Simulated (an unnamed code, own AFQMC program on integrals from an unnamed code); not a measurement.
# GaBr+ (quartet): quantum Monte Carlo beside coupled cluster at distance Ga1–Br2 = 5.646 Å, cc-pVDZ

Aim: compute GaBr+ (quartet) with auxiliary-field quantum Monte Carlo on the same integrals as coupled cluster, and set the energies side by side.

Computed with the unnamed code, Gaussian basis, and an in-house AFQMC program on its integrals; all values are calculated. Level: cc-pVDZ, frozen cores.

Plan: PBE (unrestricted); r2SCAN (unrestricted); PBE0 (unrestricted); B3LYP (unrestricted); wB97M-V (unrestricted); B2PLYP (unrestricted); CCSD(T) on UHF; CCSDT(Q) on UHF; Phaseless AFQMC, single-determinant trial on UHF; Free-projection AFQMC, first-order trial on UHF; Phaseless AFQMC, single-determinant trial on UHF.

3 further runs of the same task are left out: 3 that didn't finish. Runs told in other sessions of the task aren't counted.

### 1 What is computed

The geometry derives from a PBE0/def2-TZVP stationary point (not a proven minimum). One bond is set to the value named and the two fragments are kept rigid. No spin-orbit coupling is included. The filled d shell of Ga, Br may be among the frozen orbitals whatever the setting's name suggests.

2 atoms, charge 1, spin multiplicity 4.

Atoms are counted from 1 here; the program's logs count them from 0.

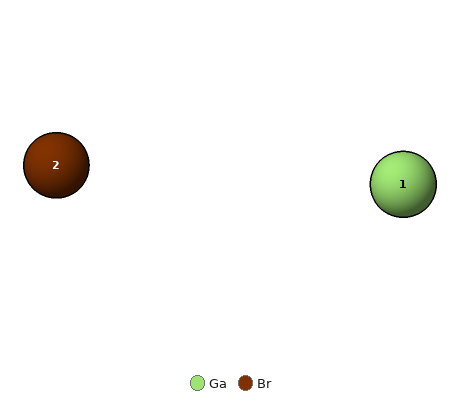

The structure; gallium green, bromine brown; atoms are numbered from 1 in the order of the file.

### 2 PBE (unrestricted)

in.yaml reads:

```yaml
crystal:
  periodic: [false, false, false]
  atoms:
    - {symbol: Ga, position_ang: [0.000000, 0.000000, 0.000000]}
    - {symbol: Br, position_ang: [0.000000, 0.000000, 5.646000]}
basis:
  gaussian: {orbitals: cc-pVDZ}
total_charge: 1
magnetization: {spin_polarized: true, initial_magnetization: 3}
hamiltonian: {xc: {name: PBE}}
output: {orbitals: {seedname: orbitals}}
```

Started as:

```
$ dft run in.yaml --threads 1 --pin off --events-out ev --progress --plain --max-ram 1382MiB
```

The program printed:

```text
Functional definition: PBE
  name "PBE"
  cite "Perdew, Burke & Ernzerhof, Phys. Rev. Lett. 77, 3865 (1996) doi:10.1103/PhysRevLett.77.3865"
  parent pbe
  parameter kappa = 0.804
  parameter beta = 0.06672455060314922
  exchange = pbe_x(kappa = kappa, mu = beta*pi^2/3)
  correlation = pbe_c(beta = beta)
636 factors; integrals over basis functions are off by at most 2.3e-4 eV
mean field evaluation 1: about -122387.7713 eV, gradient 1.7e1 eV
mean field evaluation 2: about -122270.9263 eV, gradient 5.5e1 eV
mean field evaluation 4: about -122388.4929 eV, gradient 1.2e1 eV
mean field evaluation 8: about -122388.5769 eV, gradient 1.2e1 eV
mean field evaluation 16: about -122391.1891 eV, gradient 2.4e0 eV
mean field evaluation 32: about -122391.2841 eV, gradient 1.6e-5 eV
mean field evaluation 64: about -122391.2546 eV, gradient 1.8e-4 eV
mean field evaluation 96: about -122391.2568 eV, gradient 3.0e-2 eV
mean field evaluation 128: about -122390.8271 eV, gradient 4.9e0 eV
mean field evaluation 160: about -122391.2223 eV, gradient 3.6e-2 eV
mean field evaluation 192: about -122391.2810 eV, gradient 2.1e-2 eV
mean field -122391.28412021 eV, -4497.7967316256 hartree, gradient 2.6e-6 eV, S^2 3.752261; 14 other end points of the search recorded, 0 dependent functions left out
reference -122391.28415893 eV, -4497.7967330486 hartree; 34, 31 occupied and 20, 23 virtual orbitals, 636 factors
Total energy: -122391.28415893 eV, -4497.7967330486 hartree
```

Run time: 30 s. Hardware: 1 thread of Intel Xeon Platinum 8259CL at 2.50GHz (Skylake/Cascade Lake), shared host.

From the report: ⟨S²⟩ of the determinant 3.752 (pure quartet: 3.75).

### 3 r2SCAN (unrestricted)

in.yaml, as its differences from that of step 2:

```diff
@@ -9,3 +9,2 @@
 magnetization: {spin_polarized: true, initial_magnetization: 3}
-hamiltonian: {xc: {name: PBE}}
-output: {orbitals: {seedname: orbitals}}
+hamiltonian: {xc: {name: r2SCAN}}
```

Same command.

The program printed, cut to the lines that bear on the results:

```text
Functional definition: r2SCAN
  name "r2SCAN"
  cite "Furness, Kaplan, Ning, Perdew & Sun, J. Phys. Chem. Lett. 11, 8208 (2020) doi:10.1021/acs.jpclett.0c02405"
  cite "Furness, Kaplan, Ning, Perdew & Sun, J. Phys. Chem. Lett. 11, 9248 (2020) doi:10.1021/acs.jpclett.0c03077"
  parent r2scan
[...]
636 factors; integrals over basis functions are off by at most 2.3e-4 eV
[...]
mean field -122408.68839958 eV, -4498.4363270957 hartree, gradient 7.9e-6 eV, S^2 3.755063; 20 other end points of the search recorded, 0 dependent functions left out
reference -122408.68841302 eV, -4498.4363275893 hartree; 34, 31 occupied and 20, 23 virtual orbitals, 636 factors
Total energy: -122408.68841302 eV, -4498.4363275893 hartree
```

Wall time 99 s (1 thread of Intel Xeon Platinum 8259CL at 2.50GHz (Skylake/Cascade Lake), shared host).

From the report: ⟨S²⟩ of the determinant 3.755 (pure quartet: 3.75).

### 4 PBE0 (unrestricted)

in.yaml, as its differences from that of step 3:

```diff
@@ -9,2 +9,3 @@
 magnetization: {spin_polarized: true, initial_magnetization: 3}
-hamiltonian: {xc: {name: r2SCAN}}
+hamiltonian: {xc: {name: PBE0}}
+output: {orbitals: {seedname: orbitals}}
```

Same command.

The program printed, cut to the lines that bear on the results:

```text
Functional definition: PBE0
  name "PBE0"
  cite "Adamo & Barone, J. Chem. Phys. 110, 6158 (1999) doi:10.1063/1.478522"
  cite "Perdew, Burke & Ernzerhof, Phys. Rev. Lett. 77, 3865 (1996) doi:10.1103/PhysRevLett.77.3865"
  parent pbe
[...]
636 factors; integrals over basis functions are off by at most 2.3e-4 eV
[...]
mean field -122394.47658688 eV, -4497.9140526120 hartree, gradient 1.5e-6 eV, S^2 3.753805; 12 other end points of the search recorded, 0 dependent functions left out
reference -122394.47661563 eV, -4497.9140536685 hartree; 34, 31 occupied and 20, 23 virtual orbitals, 636 factors
Total energy: -122394.47661563 eV, -4497.9140536685 hartree
```

Run time: 27 s. Hardware: 1 thread of Intel Xeon Platinum 8259CL at 2.50GHz (Skylake/Cascade Lake), shared host.

From the report: ⟨S²⟩ of the determinant 3.754 (pure quartet: 3.75).

### 5 B3LYP (unrestricted)

in.yaml, as its differences from that of step 4:

```diff
@@ -9,3 +9,2 @@
 magnetization: {spin_polarized: true, initial_magnetization: 3}
-hamiltonian: {xc: {name: PBE0}}
-output: {orbitals: {seedname: orbitals}}
+hamiltonian: {xc: {name: B3LYP}}
```

Launched as before.

The program printed, cut to the lines that bear on the results:

```text
Functional definition: B3LYP
  name "B3LYP"
  cite "Stephens, Devlin, Chabalowski & Frisch, J. Phys. Chem. 98, 11623 (1994) doi:10.1021/j100096a001"
  cite "Becke, Phys. Rev. A 38, 3098 (1988) doi:10.1103/PhysRevA.38.3098"
  cite "Lee, Yang & Parr, Phys. Rev. B 37, 785 (1988) doi:10.1103/PhysRevB.37.785"
  cite "Vosko, Wilk & Nusair, Can. J. Phys. 58, 1200 (1980) doi:10.1139/p80-159"
[...]
636 factors; integrals over basis functions are off by at most 2.3e-4 eV
[...]
mean field -122411.73888289 eV, -4498.5484302894 hartree, gradient 1.8e-6 eV, S^2 3.752986; 18 other end points of the search recorded, 0 dependent functions left out
reference -122411.73912037 eV, -4498.5484390166 hartree; 34, 31 occupied and 20, 23 virtual orbitals, 636 factors
Total energy: -122411.73912037 eV, -4498.5484390166 hartree
```

It took 46 s on 1 thread of Intel Xeon Platinum 8259CL at 2.50GHz (Skylake/Cascade Lake), shared host.

From the report: ⟨S²⟩ of the determinant 3.753 (pure quartet: 3.75).

### 6 wB97M-V (unrestricted)

in.yaml, as its differences from that of step 5:

```diff
@@ -9,2 +9,3 @@
 magnetization: {spin_polarized: true, initial_magnetization: 3}
-hamiltonian: {xc: {name: B3LYP}}
+hamiltonian: {xc: {name: wB97M-V}}
+output: {orbitals: {seedname: orbitals}}
```

Launched as before.

The program printed, cut to the lines that bear on the results:

```text
Functional definition: wB97M-V
  name "wB97M-V"
  cite "Mardirossian & Head-Gordon, J. Chem. Phys. 144, 214110 (2016) doi:10.1063/1.4952647"
  cite "Becke, J. Chem. Phys. 107, 8554 (1997) doi:10.1063/1.475007"
  cite "Vydrov & Van Voorhis, J. Chem. Phys. 133, 244103 (2010) doi:10.1063/1.3521275"
  # Of w^i u^j: cxij and so on, Table III.
[...]
  gx(w, u) = 1 - cx + cx01*u + cx10*w
  gss(w, u) = css00 + css04*u^4 + css10*w + css20*w^2 + css43*w^4*u^3
  gos(w, u) = cos00 + cos10*w + (cos20 + cos21*u)*w^2 + (cos60 + cos61*u)*w^6
[...]
      + integral(e_c_pw_mod_opposite_spin*gos(b97_w_opposite, b97_u_opposite)) + vv10(b, c)
636 factors; integrals over basis functions are off by at most 2.3e-4 eV
133 factors; integrals over basis functions are off by at most 1.8e-5 eV
[...]
mean field -122402.27202545 eV, -4498.2005296953 hartree, gradient 5.7e-7 eV, S^2 3.754763; 3 other end points of the search recorded, 0 dependent functions left out
reference -122402.27206313 eV, -4498.2005310800 hartree; 34, 31 occupied and 20, 23 virtual orbitals, 636 factors
Total energy: -122402.27206313 eV, -4498.2005310800 hartree
```

Wall time 20 s (1 thread of Intel Xeon Platinum 8259CL at 2.50GHz (Skylake/Cascade Lake), shared host); peak memory 0.3 GiB.

From the report: ⟨S²⟩ of the determinant 3.755 (pure quartet: 3.75).

### 7 B2PLYP (unrestricted)

in.yaml, as its differences from that of step 6:

```diff
@@ -9,3 +9,3 @@
 magnetization: {spin_polarized: true, initial_magnetization: 3}
-hamiltonian: {xc: {name: wB97M-V}}
-output: {orbitals: {seedname: orbitals}}
+hamiltonian: {xc: {name: B2PLYP}}
+correlation: {electrons: outside_noble_gas}
```

Same command.

The program printed, cut to the lines that bear on the results:

```text
Functional definition: B2PLYP
  name "B2PLYP"
  cite "Grimme, J. Chem. Phys. 124, 034108 (2006) doi:10.1063/1.2148954"
  cite "Becke, Phys. Rev. A 38, 3098 (1988) doi:10.1103/PhysRevA.38.3098"
  cite "Lee, Yang & Parr, Phys. Rev. B 37, 785 (1988) doi:10.1103/PhysRevB.37.785"
[...]
636 factors; integrals over basis functions are off by at most 2.3e-4 eV
[...]
mean field -122385.40466506 eV, -4497.5806656343 hartree, gradient 2.4e-6 eV, S^2 3.756665; 8 other end points of the search recorded, 0 dependent functions left out
28 core orbitals not correlated: weight in the atoms' cores, before any rotation towards them, 1.000 or more for the frozen orbitals, at most 0.000 for the correlated occupied ones
reference -122385.40481398 eV, -4497.5806711070 hartree; 6, 3 occupied and 20, 23 virtual orbitals, 636 factors
second order -3.71015445 eV of doubles, -0.00000000 eV of singles
Total energy: -122386.40655569 eV, -4497.6174844356 hartree
```

Wall time 14 s (1 thread of Intel Xeon Platinum 8259CL at 2.50GHz (Skylake/Cascade Lake), shared host).

From the report: ⟨S²⟩ of the determinant 3.757 (pure quartet: 3.75).

### 8 CCSD(T) on UHF

in.yaml, as its differences from that of step 7:

```diff
@@ -9,3 +9,2 @@
 magnetization: {spin_polarized: true, initial_magnetization: 3}
-hamiltonian: {xc: {name: B2PLYP}}
-correlation: {electrons: outside_noble_gas}
+correlation: {method: ccsd_t, electrons: outside_noble_gas, hamiltonian_folder: ham}
```

The command is unchanged.

The program printed, cut to the lines that bear on the results:

```text
Functional definition: HF
  name "HF"
  cite "Fock, Z. Phys. 61, 126 (1930) doi:10.1007/BF01340294"
  parent pbe
[...]
636 factors; integrals over basis functions are off by at most 2.3e-4 eV
[...]
mean field -122320.50545888 eV, -4495.1956637974 hartree, gradient 2.7e-9 eV, S^2 3.756568; 25 other end points of the search recorded, 0 dependent functions left out
determinant -122320.50545888 eV, -4495.1956637974 hartree, with singles and doubles -122323.50174402 eV, -4495.3057752454 hartree
determinant -122320.50287236 eV, -4495.1955687445 hartree, with singles and doubles -122323.49925845 eV, -4495.3056839023 hartree
determinant -122320.49124765 eV, -4495.1951415444 hartree, with singles and doubles -122323.48795027 eV, -4495.3052683343 hartree
determinant -122320.43049341 eV, -4495.1929088672 hartree, with singles and doubles -122323.42827355 eV, -4495.3030752552 hartree
[...]
determinant -122319.77340024 eV, -4495.1687611386 hartree, with singles and doubles -122323.35195920 eV, -4495.3002707548 hartree
determinant -122319.60821704 eV, -4495.1626907679 hartree, with singles and doubles -122323.19372599 eV, -4495.2944557913 hartree
determinant -122319.60801673 eV, -4495.1626834066 hartree, with singles and doubles -122323.18648199 eV, -4495.2941895792 hartree
determinant -122319.60487528 eV, -4495.1625679604 hartree, with singles and doubles -122323.18365535 eV, -4495.2940857022 hartree
28 core orbitals not correlated: weight in the atoms' cores, before any rotation towards them, 1.000 or more for the frozen orbitals, at most 0.000 for the correlated occupied ones
reference -122320.50545888 eV, -4495.1956637974 hartree; 6, 3 occupied and 20, 23 virtual orbitals, 636 factors
second order -2.56894646 eV of doubles, -0.00000000 eV of singles
cycle   1  -2.99689311 eV  change   -8.7e-7 eV  update   2.4e-6
perturbative correction -0.02362861 eV, -0.0008683353 hartree
Total energy: -122323.52598060 eV, -4495.3066659232 hartree
```

Wall time 55 s (1 thread of Intel Xeon Platinum 8259CL at 2.50GHz (Skylake/Cascade Lake), shared host).

From the report: ⟨S²⟩ of the determinant 3.757 (pure quartet: 3.75); correlation -3.0205 eV; T1 0.011; largest double amplitude 0.05.

This run also writes the integrals to the folder ham.

(Part 1 of 2 ends here.)
